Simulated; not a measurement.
**ScC (Fm-3m): phonons and vibrational spectra**

Aim: the vibrations of ScC (Fm-3m), their spectra, and whether the structure is stable.

Main program and level: unnamed code; DFT PBEsol, scalar-relativistic, plane waves, PAW; PAW set soft_1.

**1. The structure**

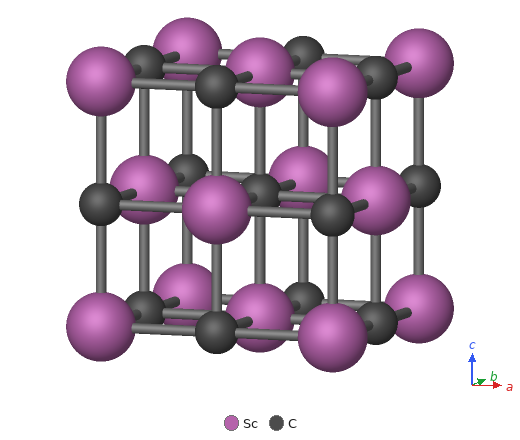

Start, viewed slightly off an axis; scandium purple, carbon dark grey. This picture shows the conventional cell, with its axes. Some periodic images of atoms are drawn too.

**2. Bringing the structure to rest**

Harmonic phonons are second derivatives at a point where the forces vanish, and they are wanted at zero stress, so atoms and cell are relaxed first.

File input.yaml:

```yaml
crystal:
  lattice:
    - [0.0, 2.342873, 2.342873]
    - [2.342873, 0.0, 2.342873]
    - [2.342873, 2.342873, 0.0]
  atoms:
    - { symbol: Sc, position: [0.0, 0.0, 0.0] }
    - { symbol: C, position: [0.5, 0.5, 0.5] }
kpoints:
  mp_grid: { grid: [16, 16, 16] }
hamiltonian:
  xc: pbesol
  pseudopotentials: { kind: paw, paw: { folder: soft_1 }, xc_functional: pbe }
scf:
  occupations: { method: gaussian, width: 0.1 }
output:
  forces: true
  stress: true
  eigenvalues: true
  write_density: true
  write_potential: true
  elf: true
  volumetric_format: npy
relax:
  adjacent_minimum: "off"
  f_tol: 0.005
  max_steps: 80
  cell: { stress_tol: 0.05 }
```

Started as:

```console
dft run input.yaml --threads 4 --pin off --max-ram 10240MiB --backend cpu --events-out ev --progress --plain --runs-dir out
```

Numbers of over 12 decimals in the logs are rounded to 6 here.

Output:

```text
Engine: dft, aarch64-unknown-linux-gnu
Pseudopotentials: kind: paw
Pseudopotential: Sc, paw, valence charge 11, recommended cutoff 420 eV (normal), soft_1/Sc.paw
Pseudopotential: C, paw, valence charge 4, recommended cutoff 420 eV (normal), soft_1/C.paw
Functional definition: PBEsol
  exchange = pbesol_x
  correlation = pbesol_c
Crystal: 2 atoms, lattice volume = 25.720 Å³
Basis set: ecut = 420 eV, 531 PW (Γ), exchange–correlation on 48×48×48 points (8 copies of the dense FFT grid, shifted against one another)
Bands: 12, of which v1, the nominal top of the filled ones, is band 8 counted from 1 (7 counted from 0)
Symmetry: 48 space group operations
Space group: Fm-3m (ITA 225), of the structure as read, at distance tolerance 3.0e-5 Å
k-points: 145 of 4096
Non-local potential: Sc, projectors of the file, l = 0: 3, l = 1: 2, l = 2: 3, l = 3: 1
Non-local potential: C, projectors of the file, l = 0: 2, l = 1: 2, l = 2: 1
PAW form: soft (Blöchl's): semilocal exchange-correlation on the pseudo side does not see the compensation charge
PAW frozen core: Sc, regenerated for the run's functional, and the local potential with it (the file was generated under x = pbe(κ = 0.804, μ = 0.219515), c = pbe(β = 0.066725))
PAW frozen core: C, regenerated for the run's functional, and the local potential with it (the file was generated under x = pbe(κ = 0.804, μ = 0.219515), c = pbe(β = 0.066725))
PAW one-centre angular grid: Sc, 590 points (default); XC on 64 Gauss nodes
PAW one-centre angular grid: C, 110 points (default); XC on 64 Gauss nodes
Initial density: superposition of atomic densities (chi_scale 0.1, normalization cell, long waves kept (reshape's long-wave potential 0.00 eV rms))
Initial wavefunctions: pseudopotential atomic-orbital guess
Functional: x = pbesol(κ = 0.804, μ = 0.123457), c = pbesol(β = 0.046)
SCF iter   1: F=—  HF=-2358.618184 eV  |F-HF|=—  |Δ(HF+E_count)|=         —  Δρ=4.92e-2  dr2=8.98e-1  ethr=3.10e-3  ⟨swp⟩=4.1  Hψ=8026  notcnv=0
preconditioner: auto → none  [metal: Δε(μ)=0.023 eV  Ē_g=18.571 eV  σ=0.100 eV  W_gap=0.13  n_scr=8 (ndim 8)  ℏωp=26.4 eV  f_vac=0.000  D(μ)=1.32/eV (n_scr^D=14)  sad-step TF]
SCF iter   2: F=—  HF=-2358.523431 eV  |F-HF|=—  |Δ(HF+E_count)|=   9.48e-2  Δρ=3.27e-2  dr2=4.05e-1  ethr=3.10e-3  ⟨swp⟩=1.0  Hψ=2905  notcnv=0
SCF iter   3: F=—  HF=-2358.439518 eV  |F-HF|=—  |Δ(HF+E_count)|=   8.39e-2  Δρ=2.95e-3  dr2=1.11e-3  ethr=2.70e-3  ⟨swp⟩=2.0  Hψ=2788  notcnv=0
SCF iter   4: F=—  HF=-2358.439437 eV  |F-HF|=—  |Δ(HF+E_count)|=   8.06e-5  Δρ=4.29e-4  dr2=2.24e-5  ethr=7.37e-6  ⟨swp⟩=2.2  Hψ=3253  notcnv=0  defer=9
SCF iter   5: F=—  HF=-2358.439471 eV  |F-HF|=—  |Δ(HF+E_count)|=   3.33e-5  Δρ=6.85e-5  dr2=5.32e-7  ethr=1.49e-7  ⟨swp⟩=2.9  Hψ=2731  notcnv=0  defer=27
SCF iter   6: F=-2358.439471 eV  HF=-2358.439471 eV  |F-HF|=2.73e-9  |Δ(HF+E_count)|=   5.02e-7  Δρ=4.59e-6  dr2=6.20e-9  ethr=6.67e-10  ⟨swp⟩=8.4  Hψ=10610  notcnv=0
SCF 1 converged in 6 iterations: F = -2358.439471 eV  dr2 = 6.20e-9
  greatest PAW one-centre occupation: 0.998 electrons in one spin orbital (limit 2), on the Sc atom at site 0 (counted from 0), in its partial waves of l = 0
relax step   1: F+E_penalty+E_count = -2358.43947121 eV  Δ(F+E_penalty+E_count) = +0.000e0 eV  max|allowed force component| = 2.261e-29 eV/Å  Δτ_max = 0.0000 Å  P = -5.161 GPa  Ω = 25.720 Å³  (6 SCF iters, dr2 threshold 1.00e-7 eV, accepted)
Crystal: 2 atoms, lattice volume = 24.666 Å³
Initial density: handed on by an earlier stage of this run
Initial wavefunctions: those handed on with the density
iter 1 solved again at ethr=3.52e-5 eV; its pass at ethr=3.10e-3 eV (dr2=5.28e-3 eV) is discarded
SCF iter   1: F=—  HF=-2358.454630 eV  |F-HF|=—  |Δ(HF+E_count)|=         —  Δρ=4.05e-3  dr2=5.30e-3  ethr=3.52e-5  ⟨swp⟩=1.0  Hψ=12101  notcnv=0
preconditioner: auto → none  [metal: Δε(μ)=0.025 eV  Ē_g=18.606 eV  σ=0.100 eV  W_gap=0.14  n_scr=8 (ndim 8)  ℏωp=27.0 eV  f_vac=0.000  D(μ)=1.25/eV (n_scr^D=14)]
SCF iter   2: F=—  HF=-2358.453366 eV  |F-HF|=—  |Δ(HF+E_count)|=   1.26e-3  Δρ=9.93e-4  dr2=3.23e-4  ethr=3.52e-5  ⟨swp⟩=2.0  Hψ=2164  notcnv=0
SCF iter   3: F=—  HF=-2358.453291 eV  |F-HF|=—  |Δ(HF+E_count)|=   7.49e-5  Δρ=1.58e-4  dr2=4.12e-6  ethr=2.15e-6  ⟨swp⟩=2.0  Hψ=2151  notcnv=0
SCF iter   4: F=—  HF=-2358.453292 eV  |F-HF|=—  |Δ(HF+E_count)|=   9.59e-7  Δρ=2.34e-5  dr2=4.08e-8  ethr=2.75e-8  ⟨swp⟩=2.5  Hψ=2428  notcnv=0
iter 5 did not close the SCF: its close was put off for the readings that it lacked (scf_convergence_deferred on its scf_iter line)
SCF iter   5: F=-2358.453292 eV  HF=-2358.453292 eV  |F-HF|=2.90e-10  |Δ(HF+E_count)|=   4.39e-8  Δρ=2.05e-6  dr2=3.07e-10  ethr=2.72e-10  ⟨swp⟩=2.8  Hψ=2696  notcnv=0
SCF iter   6: F=-2358.453292 eV  HF=-2358.453292 eV  |F-HF|=1.14e-11  |Δ(HF+E_count)|=  3.23e-10  Δρ=2.66e-7  dr2=1.36e-11  ethr=2.05e-12  ⟨swp⟩=3.3  Hψ=6928  notcnv=0
SCF 2 converged in 6 iterations: F = -2358.453292 eV  dr2 = 1.36e-11
relax step   2: F+E_penalty+E_count = -2358.45329204 eV  Δ(F+E_penalty+E_count) = -1.382e-2 eV  max|allowed force component| = 2.630e-30 eV/Å  Δτ_max = 0.0000 Å  P = +1.403 GPa  Ω = 24.666 Å³  energy of the carried Pulay correction = +7.159e-4 eV  (6 SCF iters, dr2 threshold 2.00e-7 eV, accepted)
Crystal: 2 atoms, lattice volume = 24.884 Å³
iter 1 solved again at ethr=1.76e-6 eV; its pass at ethr=3.10e-3 eV (dr2=2.64e-4 eV) is discarded
SCF iter   1: F=—  HF=-2358.454105 eV  |F-HF|=—  |Δ(HF+E_count)|=         —  Δρ=8.80e-4  dr2=2.54e-4  ethr=1.76e-6  ⟨swp⟩=1.0  Hψ=10564  notcnv=0
preconditioner: auto → none  [metal: Δε(μ)=0.024 eV  Ē_g=18.568 eV  σ=0.100 eV  W_gap=0.13  n_scr=8 (ndim 8)  ℏωp=26.8 eV  f_vac=0.000  D(μ)=1.27/eV (n_scr^D=14)]
SCF iter   2: F=—  HF=-2358.454045 eV  |F-HF|=—  |Δ(HF+E_count)|=   5.92e-5  Δρ=2.17e-4  dr2=1.56e-5  ethr=1.69e-6  ⟨swp⟩=2.0  Hψ=2159  notcnv=0
SCF iter   3: F=—  HF=-2358.454042 eV  |F-HF|=—  |Δ(HF+E_count)|=   3.04e-6  Δρ=3.41e-5  dr2=1.96e-7  ethr=1.04e-7  ⟨swp⟩=2.0  Hψ=2151  notcnv=0
iter 4 did not close the SCF: its close was put off for the readings that it lacked (scf_convergence_deferred on its scf_iter line)
SCF iter   4: F=-2358.454042 eV  HF=-2358.454042 eV  |F-HF|=1.78e-9  |Δ(HF+E_count)|=   3.06e-8  Δρ=5.08e-6  dr2=2.00e-9  ethr=1.31e-9  ⟨swp⟩=2.6  Hψ=2452  notcnv=0
iter 5 did not close the SCF: its close was put off for the readings that it lacked (scf_convergence_deferred on its scf_iter line)
SCF iter   5: F=-2358.454042 eV  HF=-2358.454042 eV  |F-HF|=1.59e-11  |Δ(HF+E_count)|=   2.03e-9  Δρ=4.47e-7  dr2=1.33e-11  ethr=1.33e-11  ⟨swp⟩=2.8  Hψ=2716  notcnv=0
SCF iter   6: F=-2358.454042 eV  HF=-2358.454042 eV  |F-HF|=4.55e-13  |Δ(HF+E_count)|=  1.77e-11  Δρ=5.45e-8  dr2=5.55e-13  ethr=1.00e-12  ⟨swp⟩=3.5  Hψ=6336  notcnv=0
SCF 3 converged in 6 iterations: F = -2358.454042 eV  dr2 = 5.55e-13
relax step   3: F+E_penalty+E_count = -2358.45404238 eV  Δ(F+E_penalty+E_count) = -7.503e-4 eV  max|allowed force component| = 2.350e-30 eV/Å  Δτ_max = 0.0000 Å  P = -0.068 GPa  Ω = 24.884 Å³  energy of the carried Pulay correction = +5.654e-4 eV  (6 SCF iters, dr2 threshold 2.00e-7 eV, accepted)
[...]
relax step   4: F+E_penalty+E_count = -2358.45405152 eV  Δ(F+E_penalty+E_count) = -9.143e-6 eV  max|allowed force component| = 3.287e-30 eV/Å  Δτ_max = 0.0000 Å  P = -0.001 GPa  Ω = 24.874 Å³  energy of the carried Pulay correction = +5.724e-4 eV  (7 SCF iters, accepted)
Initial wavefunctions: pseudopotential atomic-orbital guess (no wavefunctions were taken with the density)
iter 1 solved again at ethr=1.39e-9 eV; its pass at ethr=3.10e-3 eV (dr2=2.09e-7 eV) is discarded
SCF iter   1: F=—  HF=-2358.453578 eV  |F-HF|=—  |Δ(HF+E_count)|=         —  Δρ=5.75e-5  dr2=1.11e-7  ethr=1.39e-9  ⟨swp⟩=3.0  Hψ=13211  notcnv=0
SCF iter   2: F=—  HF=-2358.453579 eV  |F-HF|=—  |Δ(HF+E_count)|=   5.21e-7  Δρ=2.84e-5  dr2=2.01e-8  ethr=7.38e-10  ⟨swp⟩=2.0  Hψ=2182  notcnv=0
SCF iter   3: F=—  HF=-2358.453579 eV  |F-HF|=—  |Δ(HF+E_count)|=   8.70e-8  Δρ=3.39e-6  dr2=3.42e-10  ethr=1.34e-10  ⟨swp⟩=2.0  Hψ=2223  notcnv=0
iter 4 did not close the SCF: its close was put off for the readings that it lacked (scf_convergence_deferred on its scf_iter line)
SCF iter   4: F=-2358.453579 eV  HF=-2358.453579 eV  |F-HF|=2.73e-12  |Δ(HF+E_count)|=   1.27e-9  Δρ=2.29e-7  dr2=3.48e-12  ethr=2.28e-12  ⟨swp⟩=2.4  Hψ=2463  notcnv=0
iter 5 did not close the SCF: its close was put off for the readings that it lacked (scf_convergence_deferred on its scf_iter line)
SCF iter   5: F=-2358.453579 eV  HF=-2358.453579 eV  |F-HF|=0.00e0  |Δ(HF+E_count)|=  2.73e-12  Δρ=5.00e-8  dr2=1.91e-13  ethr=1.00e-12  ⟨swp⟩=1.0  Hψ=1740  notcnv=0
iter 6 did not close the SCF: its close was put off for the readings that it lacked (scf_convergence_deferred on its scf_iter line)
SCF iter   6: F=-2358.453579 eV  HF=-2358.453579 eV  |F-HF|=0.00e0  |Δ(HF+E_count)|=    0.00e0  Δρ=4.16e-9  dr2=4.57e-15  ethr=1.00e-12  ⟨swp⟩=1.0  Hψ=1740  notcnv=0
iter 7 did not close the SCF: its close was put off for the readings that it lacked (scf_convergence_deferred on its scf_iter line)
SCF iter   7: F=-2358.453579 eV  HF=-2358.453579 eV  |F-HF|=9.09e-13  |Δ(HF+E_count)|=    0.00e0  Δρ=6.08e-10  dr2=6.32e-17  ethr=1.00e-12  ⟨swp⟩=1.0  Hψ=1740  notcnv=0
SCF iter   8: F=-2358.453579 eV  HF=-2358.453579 eV  |F-HF|=4.55e-13  |Δ(HF+E_count)|=    0.00e0  Δρ=3.24e-10  dr2=3.50e-17  ethr=1.00e-12  ⟨swp⟩=1.4  Hψ=4159  notcnv=0
SCF 5 converged in 8 iterations: F = -2358.453579 eV  dr2 = 3.50e-17
relax step   5: F+E_penalty+E_count = -2358.45357884 eV  Δ(F+E_penalty+E_count) = +4.727e-4 eV  max|allowed force component| = 2.539e-30 eV/Å  Δτ_max = 0.0000 Å  P = -0.035 GPa  Ω = 24.874 Å³  stress off target by 3.54e-2 GPa  SCF on the basis re-selected at this cell (its energy is not comparable with the rows above)  (8 SCF iters)
basis re-selected at this cell: Δ(F+E_penalty+E_count) = +4.727e-4 eV, ΔP = -0.035 GPa vs the last step (what re-selecting the basis moved, of the pressure what is left beyond the Pulay correction that the steps carried, after the strain that the cell walked since its last selection, with what the two solves' SCF thresholds leave and, on support functions, any second-order correction that the steps lacked; it is no m [...]
SCF converged after 8 iterations
Free energy (F): -2358.453579 eV
Harris-Foulkes:  -2358.453579 eV  (|F-HF|=4.55e-13)
Internal energy: -2358.447261 eV  (E = F + TS)
E sigma→0 (E₀):  -2358.450420 eV
Entropy (-TS):   -0.006318 eV (-3.159 meV/atom)
Fermi energy:    10.564474 eV
--- Per-component energies (eV) ---
  E_band       = -113.906830
  E_kinetic    = 292.180057
  E_local      = -765.317010  (includes V_loc(G=0)·N_el)
  E_nonlocal   = 165.934327
  E_hartree    = 267.532175
  E_xc         = -132.319706
  E_vxc        = -163.615703  (∫ρ·V_xc dr)
  E_paw        = -1061.643152  (= ΣΔE_a)
  E_vpaw       = -178.152907  (= ΣTr[D̂ρ^β])
  E_aug_tail   = 0.000056  (compensation charges beyond the density's cutoff)
  E_ewald      = -1124.964134
  E_core_change = 0.150126  (= ΣΔE_core)
  E_smearing   = -0.006318  (= −TS)
  E_closure    = 0.000000  (closes the sum)
  Σ components = -2358.453579   (vs F -2358.453579, Δ=0.00e0)
--- Forces (eV/Å), atoms counted from 1 ---
  atom   1  Sc    -0.00000000     0.00000000     0.00000000
  atom   2  C      0.00000000    -0.00000000    -0.00000000
  max |Σ_I F_I| component: 4.39e-30 eV/Å
--- Stress (GPa, compression-positive) ---
       -0.035376      -0.000000      -0.000000
       -0.000000      -0.035376      -0.000000
       -0.000000      -0.000000      -0.035376
  P = ⅓ Tr σ = -0.0354 GPa (-0.354 kbar)
--- Band table (eV; the first three rows and the last of 145) ---
  k-point 0: bands = [... 4 lower, 0.2298, 12.7767, 12.7767, 12.7767, 13.6794, 13.6794, 13.6794, 14.8307]
  k-point 1: bands = [... 4 lower, 0.3054, 12.2902, 12.4239, 12.4239, 13.8069, 13.8069, 13.9663, 15.1836]
  k-point 2: bands = [... 4 lower, 0.5263, 11.3979, 11.7880, 11.7880, 14.0417, 14.0417, 14.3338, 15.9567]
  k-point 144: bands = [... 4 lower, 2.4772, 9.1979, 9.1979, 9.5322, 15.2369, 15.2369, 16.6812, 17.6548]
--- Relaxed structure (4 steps of the walk, 4 accepted, 1 SCFs on fresh bases) ---
  F+E_penalty+E_count = -2358.45357884 eV   max|allowed force component| = 2.539e-30 eV/Å   (the final SCF, on the basis selected at the relaxed cell)
  cell:  # Å, volume = 24.8740 Å³
    - [0, 2.316889, 2.316889]
    - [2.316889, 0, 2.316889]
    - [2.316889, 2.316889, 0]
  atoms:
    - { symbol: Sc, position: [0, 0, 0] }
    - { symbol: C, position: [0.5, 0.5, 0.5] }
```

It took 4.4 s on 4 threads of Arm Neoverse V1, shared host; peak memory 0.34 GiB; 15 s of CPU time.

Step by step:

```
step  energy less that of the first step (eV)  largest force component (eV/Å)  pressure (GPa)  volume (Å³)
   1                                   0.0000                          0.0000           -5.16        25.72
   2                                  -0.0138                          0.0000            1.40        24.67
   3                                  -0.0146                          0.0000           -0.07        24.88
   4                                  -0.0146                          0.0000            0.00        24.87
  5*                                  -0.0141                          0.0000           -0.04        24.87
```

Relaxation steps marked * repeat the geometry before them on a plane-wave basis chosen anew for their cell, so energy and pressure can jump there.

The run keeps the 48 symmetry operations that it works with, so distortions that break them were not tested.

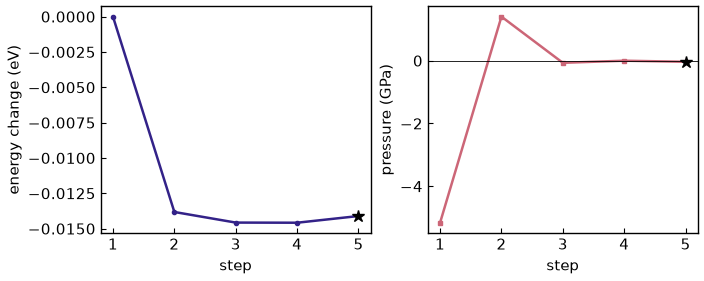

Energy and pressure along the relaxation. Stars mark steps on a basis chosen anew.

```
conventional cell, symmetrised  before  after  change
                         a (Å)   4.686  4.634  -1.1 %
                         b (Å)   4.686  4.634  -1.1 %
                         c (Å)   4.686  4.634  -1.1 %
              volume (Å³/atom)   12.86  12.44  -3.3 %
```

The relaxed structure:

```xyz
2
Lattice="0.0000 2.3169 2.3169 2.3169 0.0000 2.3169 2.3169 2.3169 0.0000" Properties=species:S:1:pos:R:3 pbc="T T T"
Sc    0.0000    0.0000    0.0000
C     2.3169    2.3169    2.3169
```

This step gave:

```
pressure          : -0.03538 GPa
volume per atom   : 12.44 Å³
gap on the k-mesh : 0 eV
```

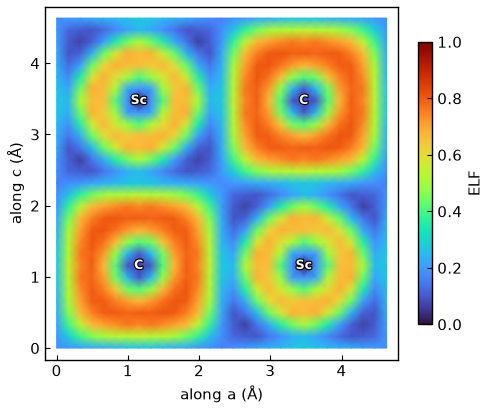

ELF in the ac plane of the conventional cell at fractional y = 0.000, with atoms of Sc and C within 0.2 Å of it. It is the smooth field of the valence electrons, not physical close to the nuclei. The map starts off the cell's origin, so that atoms lie inside it.

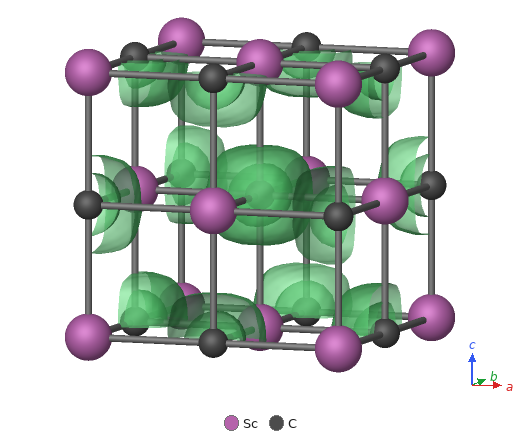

Surface of ELF = 0.73.

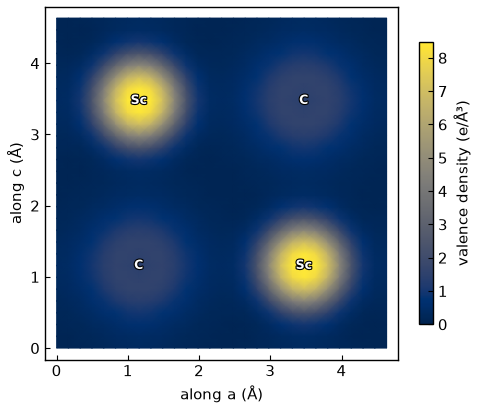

Valence density in the ac plane of the conventional cell at fractional y = 0.000, with atoms of Sc and C within 0.2 Å of it. It is the smooth field of the valence electrons, not physical close to the nuclei. The map starts off the cell's origin, so that atoms lie inside it.

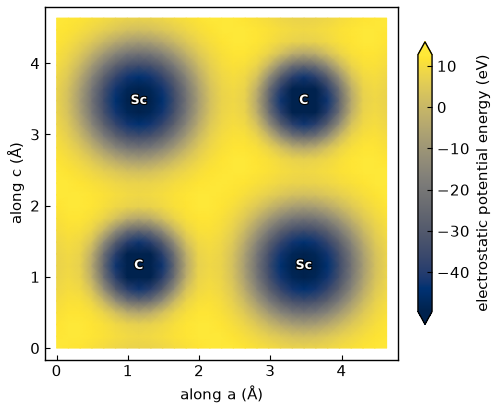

Electrostatic potential energy in the ac plane of the conventional cell at fractional y = 0.000, with atoms of Sc and C within 0.2 Å of it. With pseudopotentials it is smooth inside the atoms' cores, unlike the true potential. The map starts off the cell's origin, so that atoms lie inside it.

In this step the volume went from 12.86 to 12.44 Å³/atom.

**3. Tight relaxation**

Phonons need a cell at rest on their own settings, so the relaxation is repeated with tight tolerances on forces and stress, using the mesh and the filling of the phonon run that follows.

input.yaml, the sections that differ from step 2:

```yaml
crystal:
  lattice:
    - [0.0, 2.3168891368, 2.3168891368]
    - [2.3168891368, 0.0, 2.3168891368]
    - [2.3168891368, 2.3168891368, 0.0]
  atoms:
    - { symbol: Sc, position: [0.0, 0.0, 0.0] }
    - { symbol: C, position: [0.5, 0.5, 0.5] }
scf:
  occupations: { method: methfessel_paxton, width: 0.2 }
output:
  forces: true
  stress: true
  eigenvalues: true
relax:
  adjacent_minimum: "off"
  f_tol: 0.001
  max_steps: 60
  cell: { stress_tol: 0.01 }
# kpoints, hamiltonian: as in step 2
```

Output:

```text
[...]
Crystal: 2 atoms, lattice volume = 24.874 Å³
Basis set: ecut = 420 eV, 531 PW (Γ), exchange–correlation on 48×48×48 points (8 copies of the dense FFT grid, shifted against one another)
Bands: 12, of which v1, the nominal top of the filled ones, is band 8 counted from 1 (7 counted from 0)
Symmetry: 48 space group operations
[...]
k-points: 145 of 4096
[...]
k-point 144: bands = [... 4 lower, 2.4818, 9.2032, 9.2032, 9.5371, 15.2443, 15.2443, 16.6899, 17.6644]
--- Relaxed structure (3 steps of the walk, 3 accepted, 1 SCFs on fresh bases) ---
[...]
cell:  # Å, volume = 24.8634 Å³
    - [0, 2.316559, 2.316559]
    - [2.316559, 0, 2.316559]
    - [2.316559, 2.316559, 0]
  atoms:
    - { symbol: Sc, position: [0, 0, 0] }
    - { symbol: C, position: [0.5, 0.5, 0.5] }
[key lines of the parts left out:]
SCF converged after 4 iterations
Free energy (F): -2358.450032 eV
Fermi energy:    10.568247 eV
P = ⅓ Tr σ = -0.0006 GPa (-0.006 kbar)
```

Elapsed: 2.9 s, on 4 threads; peak memory 0.31 GiB; 10 s of CPU time.

Little changed from the start: no atom moved by 0.005 Å and no cell edge by 0.1 %.

Numbers from this step:

| Quantity | Value |
| --- | --- |
| pressure | -5.58e-4 GPa |
| volume per atom | 12.43 Å³ |

The forces vanish by symmetry and the pressure is -0.001 GPa, within the tolerances set. The cell now holds 12.43 Å³/atom.

(Part 1 of 2 ends here.)

[Logs are printed without paths, hosts, clocks, repeated set-up lines and the standing remarks that a program may print on its own settings, such as how far it seeks lower states.]

[Hosts, paths, dates, database ids (printed as entryN), source tags and the programs' standing remarks are cut or masked in the printed files.]
